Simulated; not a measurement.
# Atoms in InAs

InAs in the cubic space group F4̄3m, a = 6.025 Å. This is the relaxed structure, by PBEsol with D3(BJ) dispersion.

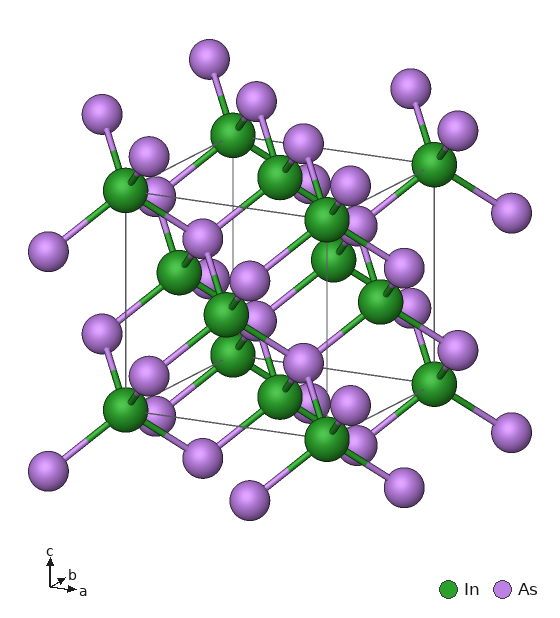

Thin lines mark the conventional cell. Atoms beyond the cell are drawn where they complete the neighbours of those inside.

## Read from the plot

1. By how many As atoms is In surrounded, and in which shape?
2. And seen from As: to which atoms is it bound?
3. Which formula do these two numbers give?

## Answers

1. Four As, at the corners of a regular tetrahedron, 2.61 Å away.
2. To four In.
3. Each In has 4 bonds to As and each As has 4 to In, so there is 4/4 = 1 As for each In: InAs.

Measured cost: 5 s on 4 threads of Arm Neoverse V1, shared host (cell relaxation, PBEsol+D3(BJ), InAs, 2 atoms, k-mesh 10×10×10, cutoff 420 eV).
